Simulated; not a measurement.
**V_O (+1) in a 36-atom cell of LaOF (R-3m)**

How does the lattice of LaOF (R-3m) respond to V_O at charge +1, and which states lie at the filling edge? The model is a cell of 36 host atoms with 1 O taken out.

Main program and level: unnamed code; plane-wave PAW DFT, PBEsol; relaxation and single points of a defect supercell at fixed charge in a uniform background.

## 1. The starting structure

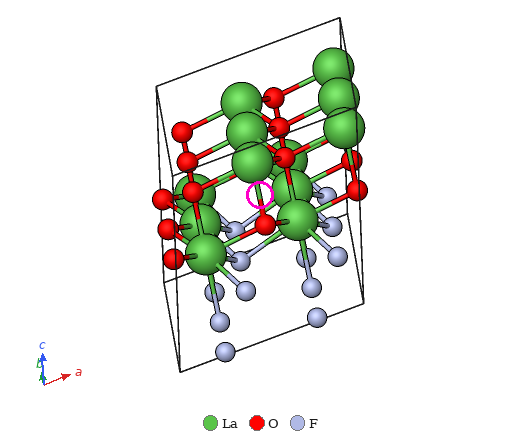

The starting structure, seen slightly off an axis (lanthanum green, oxygen red, fluorine light blue). A ring marks the centre wherever it is empty. Bonds to atoms that aren't drawn are left out. Some periodic images of atoms are drawn too.

The cell holds 35 atoms: 12 La, 11 O and 12 F. Its edges and angles: a = 8.026 Å, b = 12.040 Å, c = 7.079 Å, α = 73.5°, β = 73.5°, γ = 60.0°. It derives from LaOF (space group R-3m). Nearest the centre at fractional (0.688, 0.459, 0.869): La25 at 2.38 Å, La26 at 2.40 Å, La20 at 2.40 Å, La8 at 2.40 Å, F11 at 2.88 Å, F34 at 2.88 Å, F28 at 2.88 Å, O27 at 2.90 Å. The cell carries charge +1.

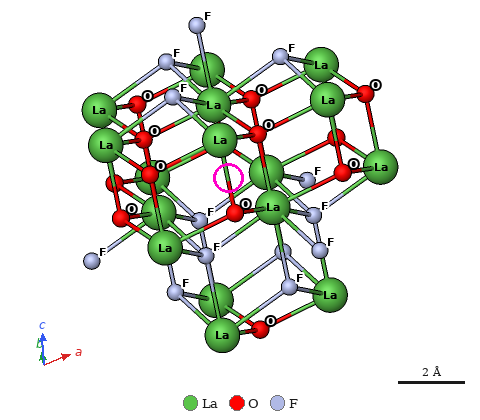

The atoms within 5 Å of the centre. A ring marks the centre wherever it is empty.

Structure file:

```xyz
35
Lattice="-4.0132 6.9511 0.0000 -12.0397 0.0000 0.0000 -2.0066 1.1585 6.6894" Properties=species:S:1:pos:R:3 pbc="T T T"
La   -2.0066    1.1585    1.5069
La   -6.0198    3.4756    5.1824
O    -4.0132    2.3170    5.8152
O    -4.0132    2.3170    0.8742
F    -2.0066    1.1585    4.1009
F    -6.0198    3.4756    2.5885
La   -6.0198    1.1585    1.5069
La  -10.0331    3.4756    5.1824
O    -8.0265    2.3170    5.8152
O    -8.0265    2.3170    0.8742
F    -6.0198    1.1585    4.1009
F   -10.0331    3.4756    2.5885
La  -10.0331    1.1585    1.5069
La  -14.0463    3.4756    5.1824
O   -12.0397    2.3170    5.8152
O   -12.0397    2.3170    0.8742
F   -10.0331    1.1585    4.1009
F   -14.0463    3.4756    2.5885
La   -4.0132    4.6341    1.5069
La   -8.0265    6.9511    5.1824
O    -6.0198    5.7926    5.8152
O    -6.0198    5.7926    0.8742
F    -4.0132    4.6341    4.1009
F    -8.0265    6.9511    2.5885
La   -8.0265    4.6341    1.5069
La  -12.0397    6.9511    5.1824
O   -10.0331    5.7926    0.8742
F    -8.0265    4.6341    4.1009
F   -12.0397    6.9511    2.5885
La  -12.0397    4.6341    1.5069
La  -16.0529    6.9511    5.1824
O   -14.0463    5.7926    5.8152
O   -14.0463    5.7926    0.8742
F   -12.0397    4.6341    4.1009
F   -16.0529    6.9511    2.5885
```

Known beforehand: the electronic dielectric constant, (3.78, 3.78, 3.47), and the static one, (15.02, 15.02, 13.46), computed on the host (DFPT, PBEsol).

The cell's shortest repeat is 7.1 Å.

The total moment is held at 1 μB.

## 2. Relaxation, PBEsol

Each atom starts 0.08 Å or so off its site in a random direction. Forces are taken at the zone centre alone. The cell holds 1 electron fewer than the neutral one, with a uniform background that keeps it neutral on the whole. The electron count is odd, so at least one spin is unpaired; this run locks the moment at 1 μB.

Contents of qp1_M1.relax/input.yaml:

```yaml
crystal:
  lattice:
    - [-2.00661514, 3.47555938, 0.0]
    - [-4.01323029, 0.0, 0.0]
    - [-2.00661514, 1.15851979, 6.68937331]
  atoms:
    - { symbol: La, position: [0.25824221, 0.25824221, 0.22527337] }
    - { symbol: La, position: [0.74175779, 0.74175779, 0.77472663] }
    - { symbol: O, position: [0.3768944, 0.3768944, 0.86931681] }
    - { symbol: O, position: [0.6231056, 0.6231056, 0.13068319] }
    - { symbol: F, position: [0.12898527, 0.12898527, 0.6130442] }
    - { symbol: F, position: [0.87101473, 0.87101473, 0.3869558] }
  supercell: [2, 3, 1]
  defects: [{ vacancy: 26 }]
total_charge: 1
basis:
  ecutwfc: 420
  xc_grid: 2
hamiltonian:
  xc: pbesol
kpoints:
  mp_grid: { grid: [1, 1, 1] }
magnetization:
  spin_polarized: true
  initial_magnetization: 1
  spin_locking: { lock_magnetization: hard }
scf:
  occupations: { method: fixed }
  max_iter: 60
output:
  forces: true
  charged_corrections:
    epsilon: [3.78, 3.78, 3.47]
    static_epsilon: [15.02, 15.02, 13.46]
relax:
  f_tol: 0.02
  max_steps: 80
  random_displacement: { amplitude: 0.08, seed: 2209 }
checkpoint:
  write: "../qp1_M1.relax.run"
  compress: false
  write_wavefunctions: true
  write_every: 100000
```

Command:

```console
> dft run input.yaml --threads 2 --pin off --max-ram 3768MiB --backend cpu --events-out ev --progress --plain --runs-dir out
```

Numbers of over 12 decimals in the logs are rounded to 6 here.

Log:

```text
[... repeated set-up lines and file paths are left out, and long positions are rounded to six places ...]
Engine: dft, aarch64-unknown-linux-gnu
Pseudopotentials: kind: paw
Pseudopotential: La, paw, valence charge 11, recommended cutoff 420 eV (normal), La.paw
Pseudopotential: O, paw, valence charge 6, recommended cutoff 420 eV (normal), O.paw
Pseudopotential: F, paw, valence charge 7, recommended cutoff 420 eV (normal), F.paw
Functional definition: PBEsol
  exchange = pbesol_x
  correlation = pbesol_c
Crystal: 35 atoms, lattice volume = 559.829 Å³
Basis set: ecut = 420 eV, 10937 PW (Γ), exchange–correlation on 108×162×96 points (8 copies of the dense FFT grid, shifted against one another)
Bands: 176, of which v1, the nominal top of the filled ones, is band 141 counted from 1 (140 counted from 0)
Symmetry: 1 space group operations
k-points: 1
Non-local potential: La, projectors of the file, l = 0: 3, l = 1: 2, l = 2: 2, l = 3: 3
Non-local potential: O, projectors of the file, l = 0: 2, l = 1: 2, l = 2: 1
Non-local potential: F, projectors of the file, l = 0: 2, l = 1: 2, l = 2: 1
PAW form: soft (Blöchl's): semilocal exchange-correlation on the pseudo side does not see the compensation charge
PAW frozen core: La, regenerated for the run's functional, and the local potential with it (the file was generated under x = pbe(κ = 0.804, μ = 0.219515), c = pbe(β = 0.066725))
PAW frozen core: O, regenerated for the run's functional, and the local potential with it (the file was generated under x = pbe(κ = 0.804, μ = 0.219515), c = pbe(β = 0.066725))
PAW frozen core: F, regenerated for the run's functional, and the local potential with it (the file was generated under x = pbe(κ = 0.804, μ = 0.219515), c = pbe(β = 0.066725))
PAW one-centre angular grid: La, 590 points (default); XC on 64 Gauss nodes
PAW one-centre angular grid: O, 110 points (default); XC on 64 Gauss nodes
PAW one-centre angular grid: F, 110 points (default); XC on 64 Gauss nodes
Initial density: superposition of atomic densities (chi_scale 0.1, normalization cell, long waves kept (reshape's long-wave potential 0.37 eV rms))
Starting moments: Σ|m| = 1 μB on 35 of 35 sites
Initial wavefunctions: pseudopotential atomic-orbital guess
Functional: x = pbesol(κ = 0.804, μ = 0.123457), c = pbesol(β = 0.046)
SCF iter   1: F=—  HF=-89892.511794 eV  |F-HF|=—  |Δ(HF+E_count)|=         —  Δρ=2.33e-1 (↑2.33e-1 ↓2.29e-1)  dr2=1.98e3  dr2_m=1.73e-1  M=1.000 μB ∫|m|=1.099 μB  β_m=0.30  ethr=3.10e-3  ⟨swp⟩=5.0  Hψ=1372  notcnv=0  defer=46
preconditioner: auto → Resta (q_TF=auto, 2.432 Å⁻¹)  ε∞=6.7  [insulator: Δε(μ)=0.008 eV  Ē_g=10.510 eV  n_scr=134 (ndim 8)  ℏωp=25.2 eV  f_vac=0.000  ε∞_Penn≈6.7]
spin=Collinear: Resta preconditioning applied to the charge; magnetization (m = ρ↑ − ρ↓) channel mixes plain (no charge-response kernel on spin).
SCF iter   2: F=—  HF=-89827.180258 eV  |F-HF|=—  |Δ(HF+E_count)|=    6.53e1  Δρ=7.66e-2 (↑7.55e-2 ↓7.66e-2)  dr2=1.03e2  dr2_m=5.67e-2  M=1.000 μB ∫|m|=1.023 μB  β_m=0.27  ethr=3.10e-3  ⟨swp⟩=11.5  Hψ=1794  notcnv=0  defer=67
SCF iter   3: F=—  HF=-89807.281458 eV  |F-HF|=—  |Δ(HF+E_count)|=    1.99e1  Δρ=4.40e-2 (↑4.34e-2 ↓4.40e-2)  dr2=4.45e1  dr2_m=4.75e-2  M=1.000 μB ∫|m|=1.021 μB  β_m=0.64  ethr=3.10e-3  ⟨swp⟩=5.0  Hψ=662  notcnv=0  defer=64
SCF iter   4: F=—  HF=-89792.422145 eV  |F-HF|=—  |Δ(HF+E_count)|=    1.49e1  Δρ=7.77e-3 (↑7.77e-3 ↓7.64e-3)  dr2=3.88e0  dr2_m=4.37e-3  M=1.000 μB ∫|m|=1.046 μB  β_m=0.70  ethr=3.10e-3  ⟨swp⟩=8.5  Hψ=1156  notcnv=0  defer=65
SCF iter   5: F=—  HF=-89792.269794 eV  |F-HF|=—  |Δ(HF+E_count)|=   1.52e-1  Δρ=1.08e-2 (↑1.08e-2 ↓9.13e-3)  dr2=3.20e0  dr2_m=1.25e-2  M=1.000 μB ∫|m|=1.076 μB  β_m=0.80  ethr=1.38e-3  ⟨swp⟩=9.0  Hψ=1119  notcnv=0  defer=65
SCF iter   6: F=—  HF=-89791.889131 eV  |F-HF|=—  |Δ(HF+E_count)|=   3.81e-1  Δρ=7.48e-3 (↑7.27e-3 ↓7.48e-3)  dr2=1.63e0  dr2_m=1.26e-3  M=1.000 μB ∫|m|=1.061 μB  β_m=0.72  ethr=1.14e-3  ⟨swp⟩=7.5  Hψ=911  notcnv=0  defer=66
SCF iter   7: F=—  HF=-89791.636642 eV  |F-HF|=—  |Δ(HF+E_count)|=   2.52e-1  Δρ=4.07e-3 (↑3.73e-3 ↓4.07e-3)  dr2=5.64e-1  dr2_m=8.04e-4  M=1.000 μB ∫|m|=1.065 μB  β_m=0.75  ethr=5.81e-4  ⟨swp⟩=4.0  Hψ=714  notcnv=0  defer=63
SCF iter   8: F=—  HF=-89791.557696 eV  |F-HF|=—  |Δ(HF+E_count)|=   7.89e-2  Δρ=2.80e-3 (↑2.64e-3 ↓2.80e-3)  dr2=2.91e-1  dr2_m=1.88e-4  M=1.000 μB ∫|m|=1.060 μB  β_m=0.83  ethr=2.01e-4  ⟨swp⟩=5.0  Hψ=349  notcnv=0  defer=66
SCF iter   9: F=—  HF=-89791.498867 eV  |F-HF|=—  |Δ(HF+E_count)|=   5.88e-2  Δρ=1.61e-3 (↑1.61e-3 ↓1.45e-3)  dr2=9.17e-2  dr2_m=1.32e-4  M=1.000 μB ∫|m|=1.059 μB  β_m=0.81  ethr=1.04e-4  ⟨swp⟩=5.0  Hψ=535  notcnv=0  defer=67
SCF iter  10: F=—  HF=-89791.468405 eV  |F-HF|=—  |Δ(HF+E_count)|=   3.05e-2  Δρ=3.43e-4 (↑3.43e-4 ↓3.12e-4)  dr2=3.30e-3  dr2_m=3.64e-5  M=1.000 μB ∫|m|=1.056 μB  β_m=0.89  ethr=3.26e-5  ⟨swp⟩=8.0  Hψ=887  notcnv=0  defer=66
SCF iter  11: F=—  HF=-89791.469278 eV  |F-HF|=—  |Δ(HF+E_count)|=   8.73e-4  Δρ=2.67e-4 (↑2.67e-4 ↓2.56e-4)  dr2=1.48e-3  dr2_m=2.22e-6  M=1.000 μB ∫|m|=1.056 μB  β_m=0.77  ethr=1.17e-6  ⟨swp⟩=5.5  Hψ=674  notcnv=0  defer=67
SCF iter  12: F=—  HF=-89791.469082 eV  |F-HF|=—  |Δ(HF+E_count)|=   1.96e-4  Δρ=1.03e-4 (↑1.03e-4 ↓9.58e-5)  dr2=2.13e-4  dr2_m=6.36e-7  M=1.000 μB ∫|m|=1.056 μB  β_m=0.74  ethr=5.28e-7  ⟨swp⟩=4.0  Hψ=581  notcnv=0  defer=67
SCF iter  13: F=—  HF=-89791.469132 eV  |F-HF|=—  |Δ(HF+E_count)|=   5.07e-5  Δρ=3.48e-5 (↑3.48e-5 ↓3.34e-5)  dr2=2.33e-5  dr2_m=4.09e-7  M=1.000 μB ∫|m|=1.056 μB  β_m=0.74  ethr=7.57e-8  ⟨swp⟩=3.0  Hψ=609  notcnv=0  defer=67
SCF iter  14: F=—  HF=-89791.469141 eV  |F-HF|=—  |Δ(HF+E_count)|=   8.47e-6  Δρ=1.64e-5 (↑1.64e-5 ↓1.59e-5)  dr2=5.70e-6  dr2_m=4.94e-8  M=1.000 μB ∫|m|=1.056 μB  β_m=0.75  ethr=3.56e-9  ⟨swp⟩=4.5  Hψ=1204  notcnv=0
SCF iter  15: F=-89791.469144 eV  HF=-89791.469145 eV  |F-HF|=4.22e-7  |Δ(HF+E_count)|=   3.95e-6  Δρ=9.19e-6 (↑9.11e-6 ↓9.19e-6)  dr2=1.65e-6  dr2_m=6.77e-9  M=1.000 μB ∫|m|=1.056 μB  ethr=2.03e-9  ⟨swp⟩=4.0  Hψ=932  notcnv=0
SCF 1 converged in 15 iterations: F = -89791.469144 eV  dr2 = 1.65e-6
  greatest PAW one-centre occupation: 0.974 electrons in one spin orbital (limit 2), on the La atom at site 24 (counted from 0), in its partial waves of l = 0
relax step   1: F+E_penalty+E_count = -89791.46914432 eV  Δ(F+E_penalty+E_count) = +0.000e0 eV  max|allowed force component| = 1.388e0 eV/Å  Δτ_max = 0.0000 Å  (15 SCF iters, dr2 threshold 1.00e-5 eV, accepted)
[... the SCF cycles and remarks between the steps are left out from here to the last step ...]
[...]
SCF iter   8: F=-89792.641228 eV  HF=-89792.641228 eV  |F-HF|=5.24e-9  |Δ(HF+E_count)|=   5.46e-9  Δρ=5.33e-7 (↑5.30e-7 ↓5.33e-7)  dr2=5.47e-9  dr2_m=1.24e-11  M=1.000 μB ∫|m|=1.043 μB  ethr=3.56e-11  ⟨swp⟩=4.0  Hψ=884  notcnv=0
SCF 7 converged in 8 iterations: F = -89792.641228 eV  dr2 = 5.47e-9
relax step   7: F+E_penalty+E_count = -89792.64122759 eV  Δ(F+E_penalty+E_count) = -1.265e-3 eV  max|allowed force component| = 1.508e-2 eV/Å  Δτ_max = 0.0091 Å  (8 SCF iters, accepted)
NSCF: frozen V_eff on 1 k-points
the band table was solved once a step of the walk had ended and its energy, with any forces and stress, was formed, with the checks that follow a solve (2138 applications of the Hamiltonian). They found nothing against the state; [...]
SCF converged after 8 iterations
Stability checked in part: among states of this total moment the steps that led to this state did not find it unstable. No probe was made; neither looks for a lower state of another moment (fixed_total_moment; see scf.lower_state_search)
Magnetization: 1.0000 μB (141.0000 up, 140.0000 down)
Absolute magnetization: 1.0447 μB (∫|ρ↑−ρ↓|, with the PAW one-centre terms)
Spin contamination: 0.0014 ħ² per cell (⟨S²⟩ above its minimum at these occupations)
Per-site moments (μB) at R_I (Å): [(0.000617729, 0.978730), (0.00106467, 0.974278), (-0.000307601, 0.975027), [... 32 left out ...]
Free energy (F): -89792.641228 eV
Harris-Foulkes:  -89792.641228 eV  (|F-HF|=5.24e-9)
Internal energy: -89792.641228 eV  (E = F + TS)
E sigma→0 (E₀):  -89792.641228 eV
Fermi energy:    11.050554 (↑ 11.050554, ↓ 8.132348) eV
--- Per-component energies (eV) ---
  E_band       = -520.674055
  E_kinetic    = 6708.207553
  E_local      = -14525.879969  (includes V_loc(G=0)·N_el)
  E_nonlocal   = 2590.077214
  E_hartree    = 5350.901153
  E_xc         = -3412.880018
  E_vxc        = -4022.214656  (∫ρ·V_xc dr)
  E_paw        = -67951.090860  (= ΣΔE_a)
  E_vpaw       = -1972.716361  (= ΣTr[D̂ρ^β])
  E_aug_tail   = 0.050944  (compensation charges beyond the density's cutoff)
  E_ewald      = -18554.958837
  E_core_change = 2.931592  (= ΣΔE_core)
  E_smearing   = -0.000000  (= −TS)
  E_closure    = -0.000000  (closes the sum)
  E_deformation_potential = 18.756236  (in the stress; not in F)
  Σ components = -89792.641228   (vs F -89792.641228, Δ=0.00e0)
--- Forces (eV/Å), atoms counted from 1 ---
  atom   1  La    -0.00391950    -0.00480117    -0.00006348
  atom   2  La    -0.00498195     0.00555465     0.00127321
  atom   3  O      0.00173421    -0.00706404    -0.00207277
  atom   4  O     -0.00468972     0.00812805    -0.00020824
  atom   5  F      0.00066210     0.00055242     0.00476074
  atom   6  F     -0.00082064    -0.00602087     0.00218424
  atom   7  La     0.00110811    -0.00124479    -0.01085713
  atom   8  La     0.00366534    -0.00350821     0.00224635
  atom   9  O      0.00065558    -0.00428956     0.00320394
  atom  10  O     -0.00115792     0.01246045     0.00306111
  atom  11  F     -0.00009344    -0.00128065     0.00399586
  atom  12  F     -0.00348775    -0.00442769    -0.00030009
  atom  13  La     0.00456184    -0.00350320     0.00511983
  atom  14  La    -0.00134775     0.00102822     0.00124988
  atom  15  O      0.00716573    -0.00548130    -0.00326830
  atom  16  O     -0.00373108     0.00778532    -0.00603821
  atom  17  F     -0.00025689     0.00178489     0.00077121
  atom  18  F      0.00345697    -0.00202608    -0.00300478
  atom  19  La    -0.00204368    -0.00331975     0.00081712
  atom  20  La    -0.00474215     0.00015641    -0.01023552
  atom  21  O      0.00266319    -0.01111169    -0.00623560
  atom  22  O     -0.00014929     0.00300090     0.00701337
  atom  23  F      0.00176497     0.00407234    -0.00174520
  atom  24  F      0.00193529     0.00564423     0.00333323
  atom  25  La    -0.00138697    -0.00765576    -0.01126879
  atom  26  La     0.00442026     0.00724341    -0.00880585
  atom  27  O     -0.00589374     0.00176427     0.01507937
  atom  28  F      0.00003191    -0.00135502     0.00085891
  atom  29  F     -0.00161031    -0.00400658    -0.00252073
  atom  30  La     0.01006579    -0.00132427    -0.00089025
  atom  31  La     0.00236955     0.00671284     0.00429211
  atom  32  O      0.00151976    -0.00263191     0.00721623
  atom  33  O     -0.00664779     0.00830227    -0.00006627
  atom  34  F     -0.00293294    -0.00019817     0.00132007
  atom  35  F      0.00211962     0.00105376    -0.00020286
  max |Σ_I F_I| component: 1.27e-5 eV/Å
--- Charged-cell corrections in eV (Makov–Payne, q = +1.000 e, ε = [15.020, 15.020, 13.460]) ---
  F (periodic)     = -89792.641228  (uncorrected; the corrections below are reported, never added to it)
  E_corr1          = +0.166012  (monopole, q²α_M/2ε̄L, of the cell on which ε is isotropic)
  F Makov-Payne    = -89792.475216  (F + E_corr1; no measured alignment; for a localised charge, not one spread in a band: unchecked)
  no potential alignment in this run, which stands beside a crystal: run the host's input off dft write-host-input, and read the two finished runs by dft place-levels (neither reads a slab, a wire or a sheet, whose cell leaves a vacuum)
--- Band table (eV) ---
  k-point 0 ↑: bands = ["-21.4125", "-21.2994", "-21.2742", "-21.2322", [... 168 left out ...] "13.6792", "13.6955", "13.6972", "13.7037"]
  k-point 0 ↓: bands = ["-21.3908", "-21.2689", "-21.2407", "-21.2221", [... 168 left out ...] "13.6906", "13.7069", "13.7098", "13.7153"]
--- Relaxed structure (7 steps of the walk, 5 accepted, 0 SCFs on fresh bases) ---
  F+E_penalty+E_count = -89792.64122759 eV   max|allowed force component| = 1.508e-2 eV/Å
  atoms:
    - { symbol: La, position: [0.132367, 0.084044, 0.222472] }
    - { symbol: La, position: [0.370273, 0.248540, 0.775304] }
    - { symbol: O, position: [0.193058, 0.122644, 0.867782] }
    - { symbol: O, position: [0.310549, 0.210058, 0.128382] }
    - { symbol: F, position: [0.065841, 0.042551, 0.610678] }
    - { symbol: F, position: [0.430937, 0.293078, 0.394554] }
    - { symbol: La, position: [0.131104, 0.417565, 0.222679] }
    - { symbol: La, position: [0.357089, 0.588605, 0.771515] }
    - { symbol: O, position: [0.188487, 0.461245, 0.867138] }
    - { symbol: O, position: [0.323177, 0.539586, 0.121242] }
    - { symbol: F, position: [0.049288, 0.380071, 0.622020] }
    - { symbol: F, position: [0.434231, 0.624885, 0.388448] }
    - { symbol: La, position: [0.130568, 0.753144, 0.219661] }
    - { symbol: La, position: [0.374850, 0.913602, 0.771615] }
    - { symbol: O, position: [0.188317, 0.792422, 0.866229] }
    - { symbol: O, position: [0.312439, 0.875213, 0.126904] }
    - { symbol: F, position: [0.062503, 0.711722, 0.607036] }
    - { symbol: F, position: [0.437930, 0.955361, 0.385538] }
    - { symbol: La, position: [0.630188, 0.085201, 0.223897] }
    - { symbol: La, position: [0.882268, 0.237560, 0.770966] }
    - { symbol: O, position: [0.691015, 0.124947, 0.867346] }
    - { symbol: O, position: [0.805098, 0.219306, 0.120691] }
    - { symbol: F, position: [0.563726, 0.044241, 0.610608] }
    - { symbol: F, position: [0.939228, 0.288765, 0.388557] }
    - { symbol: La, position: [0.626900, 0.416752, 0.245716] }
    - { symbol: La, position: [0.877555, 0.586649, 0.768900] }
    - { symbol: O, position: [0.806945, 0.538548, 0.120031] }
    - { symbol: F, position: [0.571844, 0.380673, 0.620778] }
    - { symbol: F, position: [0.941065, 0.621811, 0.379406] }
    - { symbol: La, position: [0.630389, 0.751272, 0.222592] }
    - { symbol: La, position: [0.867865, 0.917516, 0.772504] }
    - { symbol: O, position: [0.692925, 0.790533, 0.867882] }
    - { symbol: O, position: [0.809289, 0.876974, 0.128354] }
    - { symbol: F, position: [0.571521, 0.700657, 0.617772] }
    - { symbol: F, position: [0.936023, 0.960153, 0.381598] }
```

Wall time 67 s (2 threads of Arm Neoverse V2, shared host); peak memory 0.92 GiB.

(Part 1 of 2 ends here.)

[Logs are printed without paths, hosts, clocks, repeated set-up lines and the standing remarks that a program may print on its own settings, such as how far it seeks lower states.]

[Hosts, paths, dates, database ids (printed as entryN), source tags and the programs' standing remarks are cut or masked in the printed files.]

[A defect's name tells the site on which it was built; relaxed atoms can leave that site.]

[For some hosts the program warned that the k-mesh of the response run may be too coarse for force constants and the static dielectric constant; such warnings are not shown here.]
